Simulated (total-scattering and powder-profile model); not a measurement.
# Preferred orientation in the powder pattern of P₄S₅

P₄S₅ in the monoclinic space group P2₁; a = 6.554 Å, b = 11.162 Å, c = 6.901 Å and β = 111.7° (computed by DFT). The lines were simulated for Cu Kα₁ and Kα₂ radiation, once for crystallites that point in all directions alike and once for a sample with a preferred orientation. Lines that stand closer than their width are drawn as one, and each pattern is scaled to its own strongest.

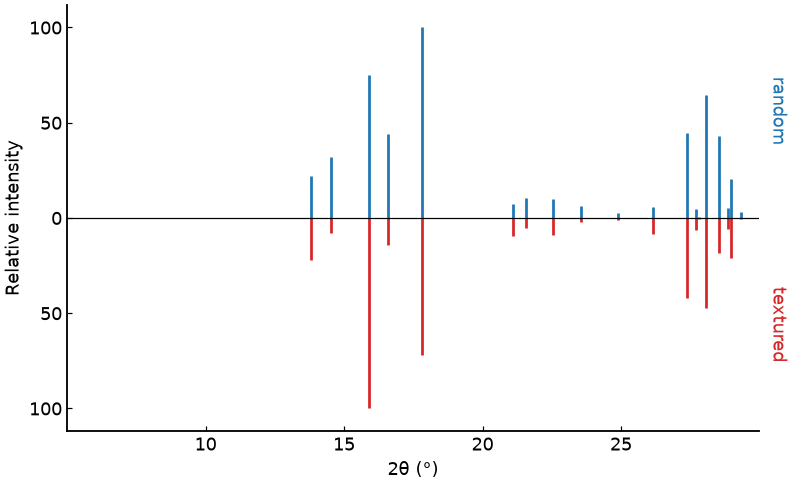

(110) at 16.6° changes most, from 44 % to 14 % of the strongest peak. The texture follows the March–Dollase function with parameter 1.5, over 1: crystallites lie mostly with (100) planes standing on the sample's surface, as needles do, and reflections of planes near to (100) lose. Positions don't change, so such a pattern still fits the lattice but not the intensities that the structure alone would give. The run says nothing on whether this crystal structure is the stable one.
